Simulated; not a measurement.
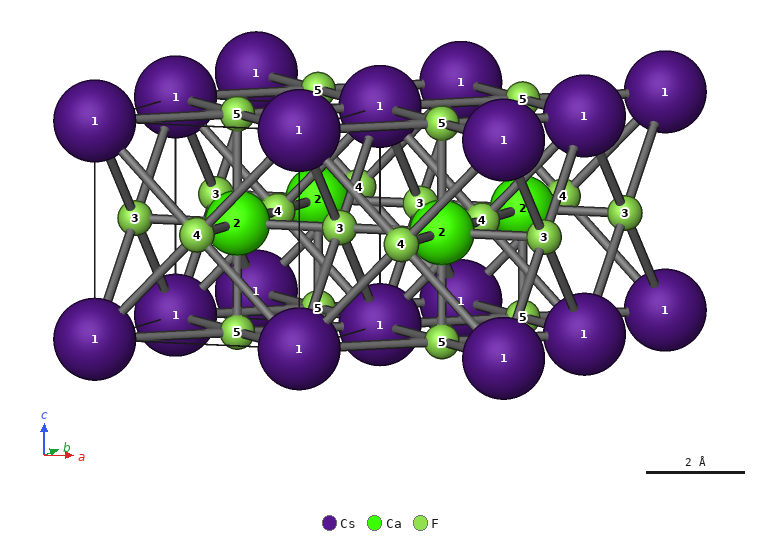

**Figure 1.** The structure as given in the input (ball-and-stick view of the cell of the calculation, repeated 2 × 2 × 1, seen slightly off an axis; atoms are numbered from 1 in the order of the input).

CsCaF$_{3}$: geometry relaxation (part 1 of 2)

CsCaF$_{3}$ (Pm-3m, 5 atoms in the cell), computed with DFT PBE, scalar-relativistic, plane waves, PAW, no spin polarisation.

The structure derives from a Materials Project entry. Figures and captions count atoms from 1; the log counts them from 0 in places.

Output:
```
Engine: dft, aarch64-unknown-linux-gnu
Pseudopotentials: kind: paw
Pseudopotential: Cs, paw, valence charge 9, recommended cutoff 420 eV (normal), Cs.paw
Pseudopotential: Ca, paw, valence charge 10, recommended cutoff 420 eV (normal), Ca.paw
Pseudopotential: F, paw, valence charge 7, recommended cutoff 420 eV (normal), F.paw
Functional definition: PBE
  parameter kappa = 0.804
  parameter beta = 0.06672455060314922
  exchange = pbe_x(kappa = kappa, mu = beta*pi^2/3)
  correlation = pbe_c(beta = beta)
Crystal: 5 atoms, lattice volume = 92.378 Å³
Basis set: ecut = 420 eV, 1839 PW (Γ), exchange–correlation on 64×64×64 points (8 copies of the dense FFT grid, shifted against one another)
Bands: 25, of which v1, the nominal top of the filled ones, is band 20 counted from 1 (19 counted from 0)
Symmetry: 48 space group operations
Space group: Pm-3m (ITA 221), of the structure as read, at distance tolerance 4.5e-5 Å
k-points: 20 of 216
Non-local potential: Cs, projectors of the file, l = 0: 3, l = 1: 2, l = 2: 2, l = 3: 2
Non-local potential: Ca, projectors of the file, l = 0: 3, l = 1: 2, l = 2: 2
Non-local potential: F, projectors of the file, l = 0: 2, l = 1: 2, l = 2: 1
PAW form: soft (Blöchl's): semilocal exchange-correlation on the pseudo side does not see the compensation charge
PAW one-centre angular grid: Cs, 194 points (default); XC on 64 Gauss nodes
PAW one-centre angular grid: Ca, 110 points (default); XC on 64 Gauss nodes
PAW one-centre angular grid: F, 110 points (default); XC on 64 Gauss nodes
Initial density: superposition of atomic densities (neutral atoms: chi_scale 0, normalization atom), corrected by the library's trained network
Initial wavefunctions: pseudopotential atomic-orbital guess
Functional: x = pbe(κ = 0.804, μ = 0.2195149727645171), c = pbe(β = 0.06672455060314922)
SCF iter   1: F=—  HF=-9921.673213 eV  |F-HF|=—  |Δ(HF+E_count)|=         —  Δρ=4.07e-4  dr2=7.05e-5  ethr=1.77e-3  ⟨swp⟩=9.7  Hψ=2875  notcnv=0
preconditioner: auto → Resta (q_TF=auto, 2.373 Å⁻¹)  ε∞=3.0  [insulator: Δε(μ)=7.182 eV  Ē_g=16.774 eV  σ=0.020 eV  W_gap=1.00  n_scr=18 (ndim 8)  ℏωp=23.8 eV  f_vac=0.031  D(μ)=0.00/eV (n_scr^D=0)  ε∞_Penn≈3.0]
SCF iter   2: F=—  HF=-9921.673104 eV  |F-HF|=—  |Δ(HF+E_count)|=   1.09e-4  Δρ=2.24e-4  dr2=2.09e-5  ethr=1.76e-7  ⟨swp⟩=3.1  Hψ=1463  notcnv=0  defer=16
SCF iter   3: F=—  HF=-9921.673241 eV  |F-HF|=—  |Δ(HF+E_count)|=   1.37e-4  Δρ=1.61e-4  dr2=1.48e-5  ethr=5.23e-8  ⟨swp⟩=2.0  Hψ=860  notcnv=0  defer=18
SCF iter   4: F=—  HF=-9921.673239 eV  |F-HF|=—  |Δ(HF+E_count)|=   2.22e-6  Δρ=3.31e-5  dr2=9.02e-7  ethr=3.70e-8  ⟨swp⟩=2.0  Hψ=660  notcnv=0  defer=17
iter 5 did not close the SCF: its close was put off for the readings that it lacked (scf_convergence_deferred on its scf_iter line)
SCF iter   5: F=-9921.673239 eV  HF=-9921.673239 eV  |F-HF|=1.53e-7  |Δ(HF+E_count)|=   4.19e-7  Δρ=9.51e-6  dr2=4.72e-8  ethr=2.25e-9  ⟨swp⟩=2.0  Hψ=720  notcnv=0  defer=17
SCF iter   6: F=-9921.673239 eV  HF=-9921.673239 eV  |F-HF|=4.70e-9  |Δ(HF+E_count)|=   1.68e-7  Δρ=3.47e-6  dr2=8.41e-9  ethr=1.18e-10  ⟨swp⟩=9.0  Hψ=3286  notcnv=0
SCF 1 converged in 6 iterations: F = -9921.673239 eV  dr2 = 8.41e-9
  greatest PAW one-centre occupation: 0.995 electrons in one spin orbital (limit 2), on the Ca atom at site 1 (counted from 0), in its partial waves of l = 0
relax step   1: F+E_penalty+E_count = -9921.67323940 eV  Δ(F+E_penalty+E_count) = +0.000e0 eV  max|allowed force component| = 2.409e-29 eV/Å  Δτ_max = 0.0000 Å  P = +2.020 GPa  Ω = 92.378 Å³  (6 SCF iters, dr2 threshold 1.00e-7 eV, accepted)
Crystal: 5 atoms, lattice volume = 95.594 Å³
Basis set: ecut = 420 eV, 1863 PW (Γ), exchange–correlation on 64×64×64 points (8 copies of the dense FFT grid, shifted against one another)
Initial density: handed on by an earlier stage of this run
Initial wavefunctions: those handed on with the density
iter 1 solved again at ethr=2.16e-5 eV; its pass at ethr=3.10e-3 eV (dr2=8.65e-3 eV) is discarded
SCF iter   1: F=—  HF=-9921.690826 eV  |F-HF|=—  |Δ(HF+E_count)|=         —  Δρ=2.48e-3  dr2=8.65e-3  ethr=2.16e-5  ⟨swp⟩=2.0  Hψ=3055  notcnv=0
preconditioner: auto → Resta (q_TF=auto, 2.360 Å⁻¹)  ε∞=3.0  [insulator: Δε(μ)=7.019 eV  Ē_g=16.691 eV  σ=0.020 eV  W_gap=1.00  n_scr=18 (ndim 8)  ℏωp=23.4 eV  f_vac=0.037  D(μ)=0.00/eV (n_scr^D=0)  ε∞_Penn≈3.0]
SCF iter   2: F=—  HF=-9921.688054 eV  |F-HF|=—  |Δ(HF+E_count)|=   2.77e-3  Δρ=1.53e-3  dr2=1.67e-3  ethr=2.16e-5  ⟨swp⟩=2.3  Hψ=845  notcnv=0
SCF iter   3: F=—  HF=-9921.687525 eV  |F-HF|=—  |Δ(HF+E_count)|=   5.29e-4  Δρ=5.51e-4  dr2=4.62e-4  ethr=4.18e-6  ⟨swp⟩=2.7  Hψ=915  notcnv=0
SCF iter   4: F=—  HF=-9921.686159 eV  |F-HF|=—  |Δ(HF+E_count)|=   1.37e-3  Δρ=1.24e-4  dr2=1.82e-5  ethr=1.16e-6  ⟨swp⟩=2.0  Hψ=900  notcnv=0
SCF iter   5: F=—  HF=-9921.686162 eV  |F-HF|=—  |Δ(HF+E_count)|=   2.57e-6  Δρ=2.66e-5  dr2=9.06e-7  ethr=4.55e-8  ⟨swp⟩=2.2  Hψ=808  notcnv=0
SCF iter   6: F=-9921.686162 eV  HF=-9921.686162 eV  |F-HF|=2.65e-8  |Δ(HF+E_count)|=   5.56e-7  Δρ=4.48e-6  dr2=1.90e-8  ethr=1.25e-9  ⟨swp⟩=10.1  Hψ=3792  notcnv=0
SCF 2 converged in 6 iterations: F = -9921.686162 eV  dr2 = 1.90e-8
relax step   2: F+E_penalty+E_count = -9921.68616248 eV  Δ(F+E_penalty+E_count) = -1.292e-2 eV  max|allowed force component| = 3.929e-29 eV/Å  Δτ_max = 0.0000 Å  P = +0.047 GPa  Ω = 95.594 Å³  energy of the carried Pulay correction = -7.337e-3 eV  (6 SCF iters, dr2 threshold 5.00e-7 eV, accepted)
Initial wavefunctions: pseudopotential atomic-orbital guess (no wavefunctions were taken with the density)
iter 1 solved again at ethr=1.25e-7 eV; its pass at ethr=3.10e-3 eV (dr2=5.02e-5 eV) is discarded
SCF iter   1: F=—  HF=-9921.696397 eV  |F-HF|=—  |Δ(HF+E_count)|=         —  Δρ=3.23e-4  dr2=1.53e-5  ethr=1.25e-7  ⟨swp⟩=3.0  Hψ=4352  notcnv=0
preconditioner: auto → Resta (q_TF=auto, 2.360 Å⁻¹)  ε∞=3.0  [insulator: Δε(μ)=6.958 eV  Ē_g=16.643 eV  σ=0.020 eV  W_gap=1.00  n_scr=18 (ndim 8)  ℏωp=23.4 eV  f_vac=0.034  D(μ)=0.00/eV (n_scr^D=0)  ε∞_Penn≈3.0]
SCF iter   2: F=—  HF=-9921.695212 eV  |F-HF|=—  |Δ(HF+E_count)|=   1.18e-3  Δρ=1.36e-4  dr2=4.61e-6  ethr=3.81e-8  ⟨swp⟩=2.0  Hψ=900  notcnv=0
SCF iter   3: F=—  HF=-9921.695218 eV  |F-HF|=—  |Δ(HF+E_count)|=   6.79e-6  Δρ=6.73e-5  dr2=5.42e-7  ethr=1.15e-8  ⟨swp⟩=2.0  Hψ=668  notcnv=0
SCF iter   4: F=—  HF=-9921.695223 eV  |F-HF|=—  |Δ(HF+E_count)|=   4.16e-6  Δρ=2.06e-6  dr2=1.87e-9  ethr=1.35e-9  ⟨swp⟩=2.0  Hψ=880  notcnv=0
SCF iter   5: F=—  HF=-9921.695223 eV  |F-HF|=—  |Δ(HF+E_count)|=   2.19e-9  Δρ=8.92e-7  dr2=4.64e-10  ethr=4.69e-12  ⟨swp⟩=2.6  Hψ=884  notcnv=0
SCF iter   6: F=-9921.695223 eV  HF=-9921.695223 eV  |F-HF|=1.09e-11  |Δ(HF+E_count)|=  5.71e-10  Δρ=1.13e-7  dr2=1.14e-11  ethr=1.00e-12  ⟨swp⟩=4.0  Hψ=2521  notcnv=0
SCF 3 converged in 6 iterations: F = -9921.695223 eV  dr2 = 1.14e-11
relax step   3: F+E_penalty+E_count = -9921.69522264 eV  Δ(F+E_penalty+E_count) = -9.060e-3 eV  max|allowed force component| = 4.460e-29 eV/Å  Δτ_max = 0.0000 Å  P = +0.247 GPa  Ω = 95.594 Å³  stress off target by 2.47e-1 GPa  SCF on the basis re-selected at this cell (its energy is not comparable with the rows above)  (6 SCF iters)
basis re-selected at this cell: Δ(F+E_penalty+E_count) = -9.060e-3 eV, ΔP = +0.200 GPa vs the last step (what re-selecting the basis moved, of the pressure what is left beyond the Pulay correction that the steps carried, after the strain that the cell walked since its last selection, with what the two solves' SCF thresholds leave and, on support functions, any second-order correction that the steps lacked; it is no measure of the basis error at this ecutwfc). This SCF's stress stands 2.47e-1 GPa from its target on what of the cell is left free (relax.cell.stress_tol is 5.00e-2 GPa) and its largest allowed force component is 4.46e-29 eV/Å (relax.f_tol is 5.00e-3 eV/Å): not within both, so this SCF does not close the relaxation
Crystal: 5 atoms, lattice volume = 96.011 Å³
iter 1 solved again at ethr=3.10e-7 eV; its pass at ethr=3.10e-3 eV (dr2=1.24e-4 eV) is discarded
SCF iter   1: F=—  HF=-9921.695891 eV  |F-HF|=—  |Δ(HF+E_count)|=         —  Δρ=3.23e-4  dr2=1.45e-4  ethr=3.10e-7  ⟨swp⟩=2.0  Hψ=2854  notcnv=0
preconditioner: auto → Resta (q_TF=auto, 2.358 Å⁻¹)  ε∞=3.0  [insulator: Δε(μ)=6.938 eV  Ē_g=16.632 eV  σ=0.020 eV  W_gap=1.00  n_scr=18 (ndim 8)  ℏωp=23.4 eV  f_vac=0.034  D(μ)=0.00/eV (n_scr^D=0)  ε∞_Penn≈3.0]
SCF iter   2: F=—  HF=-9921.694634 eV  |F-HF|=—  |Δ(HF+E_count)|=   1.26e-3  Δρ=2.00e-4  dr2=2.70e-5  ethr=3.10e-7  ⟨swp⟩=2.0  Hψ=803  notcnv=0
SCF iter   3: F=—  HF=-9921.694626 eV  |F-HF|=—  |Δ(HF+E_count)|=   8.37e-6  Δρ=7.23e-5  dr2=7.77e-6  ethr=6.74e-8  ⟨swp⟩=2.5  Hψ=794  notcnv=0
SCF iter   4: F=—  HF=-9921.694623 eV  |F-HF|=—  |Δ(HF+E_count)|=   2.65e-6  Δρ=1.54e-5  dr2=2.70e-7  ethr=1.94e-8  ⟨swp⟩=2.0  Hψ=705  notcnv=0
SCF iter   5: F=-9921.694623 eV  HF=-9921.694623 eV  |F-HF|=3.42e-9  |Δ(HF+E_count)|=   5.95e-8  Δρ=2.80e-6  dr2=1.09e-8  ethr=3.81e-10  ⟨swp⟩=8.9  Hψ=3469  notcnv=0
SCF 4 converged in 5 iterations: F = -9921.694623 eV  dr2 = 1.09e-8
relax step   4: F+E_penalty+E_count = -9921.69462309 eV  Δ(F+E_penalty+E_count) = +5.996e-4 eV  max|allowed force component| = 1.846e-29 eV/Å  Δτ_max = 0.0000 Å  P = +0.031 GPa  Ω = 96.011 Å³  energy of the carried Pulay correction = -9.602e-4 eV  (5 SCF iters, dr2 threshold 1.52e-7 eV, accepted)
iter 1 solved again at ethr=4.84e-8 eV; its pass at ethr=3.10e-3 eV (dr2=1.94e-5 eV) is discarded
SCF iter   1: F=—  HF=-9921.696876 eV  |F-HF|=—  |Δ(HF+E_count)|=         —  Δρ=4.93e-5  dr2=3.54e-7  ethr=4.84e-8  ⟨swp⟩=3.1  Hψ=4371  notcnv=0
preconditioner: auto → Resta (q_TF=auto, 2.358 Å⁻¹)  ε∞=3.0  [insulator: Δε(μ)=6.930 eV  Ē_g=16.626 eV  σ=0.020 eV  W_gap=1.00  n_scr=18 (ndim 8)  ℏωp=23.4 eV  f_vac=0.034  D(μ)=0.00/eV (n_scr^D=0)  ε∞_Penn≈3.0]
SCF iter   2: F=—  HF=-9921.695672 eV  |F-HF|=—  |Δ(HF+E_count)|=   1.20e-3  Δρ=2.11e-5  dr2=1.33e-7  ethr=8.85e-10  ⟨swp⟩=3.0  Hψ=951  notcnv=0
SCF iter   3: F=—  HF=-9921.695673 eV  |F-HF|=—  |Δ(HF+E_count)|=   1.41e-6  Δρ=1.16e-5  dr2=2.15e-8  ethr=3.32e-10  ⟨swp⟩=2.1  Hψ=674  notcnv=0
SCF iter   4: F=—  HF=-9921.695674 eV  |F-HF|=—  |Δ(HF+E_count)|=   5.34e-7  Δρ=1.93e-6  dr2=2.25e-9  ethr=5.39e-11  ⟨swp⟩=2.0  Hψ=900  notcnv=0
SCF iter   5: F=—  HF=-9921.695674 eV  |F-HF|=—  |Δ(HF+E_count)|=   3.70e-9  Δρ=4.86e-7  dr2=1.36e-10  ethr=5.62e-12  ⟨swp⟩=2.0  Hψ=699  notcnv=0
SCF iter   6: F=-9921.695674 eV  HF=-9921.695674 eV  |F-HF|=1.27e-11  |Δ(HF+E_count)|=  1.67e-10  Δρ=1.31e-7  dr2=1.46e-11  ethr=1.00e-12  ⟨swp⟩=5.0  Hψ=2121  notcnv=0
SCF 5 converged in 6 iterations: F = -9921.695674 eV  dr2 = 1.46e-11
relax step   5: F+E_penalty+E_count = -9921.69567395 eV  Δ(F+E_penalty+E_count) = -1.051e-3 eV  max|allowed force component| = 1.196e-29 eV/Å  Δτ_max = 0.0000 Å  P = +0.041 GPa  Ω = 96.011 Å³  stress off target by 4.10e-2 GPa  SCF on the basis re-selected at this cell (its energy is not comparable with the rows above)  (6 SCF iters)
```

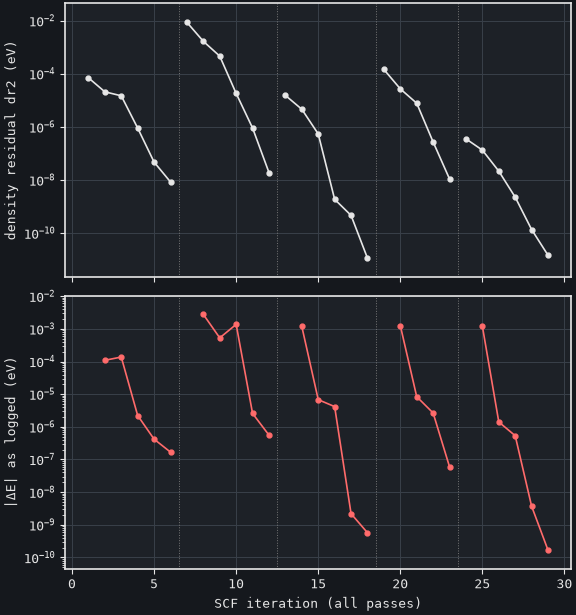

**Figure 2.** Convergence of the self-consistent field: density residual dr2 and size of the energy change against the SCF iteration. The dotted lines part the SCF passes of the relaxation: geometry steps, rejected trials and re-solves on a re-selected basis. The 5 passes take 5 to 6 iterations each, 29 in all.

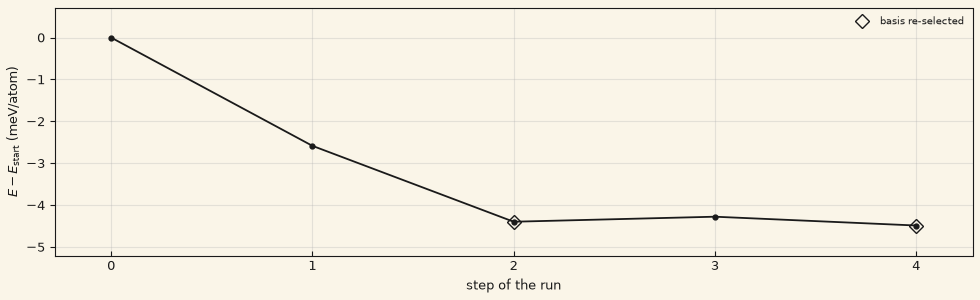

**Figure 3.** Progress of the relaxation, step by step (the first geometry is step 0 here and step 1 in the log).

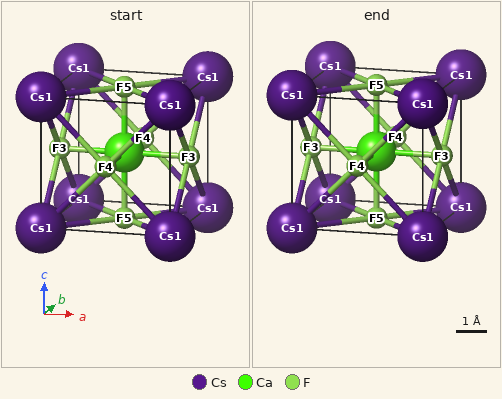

**Figure 4.** Before (left) and after (right) the relaxation, at one scale (ball-and-stick view of the cell of the calculation, seen slightly off an axis). The atoms keep their places relative to the cell (all moves are under 0.005 Å). The volume changes by +3.9 %, with a = b = c 4.521 → 4.579 Å (+1.3 %). Among the contacts that change: Cs1–F3 3.196 → 3.238 Å, Ca2–F3 2.260 → 2.290 Å. The space group stays Pm-3m (No. 221). After 2 geometry steps the energy has fallen by 4.3 meV per atom. All forces vanish by symmetry, so only the cell relaxes. The pressure goes from 2.02 to 0.04 GPa. 1 further SCF at an unchanged geometry re-selected the plane-wave basis for the new cell. The energy change given includes the shifts at the re-selections in mid-walk, which come without any move. A last SCF at the same geometry on a re-selected plane-wave basis shifts the energy by −0.2 meV per atom. (Atoms are counted from 1 in the order of the input.)

Time and hardware: the PBE cell relaxation behind this (5 atoms in its input) took 2.9 s of wall time on 8 threads of Arm Neoverse V1, with a peak memory of 0.48 GiB. Command: `dft run input.yaml --threads 8 --pin off --max-ram 14336MiB --backend cpu --events-out ev --progress --plain --runs-dir out`. The host was shared, and the program was a development build.
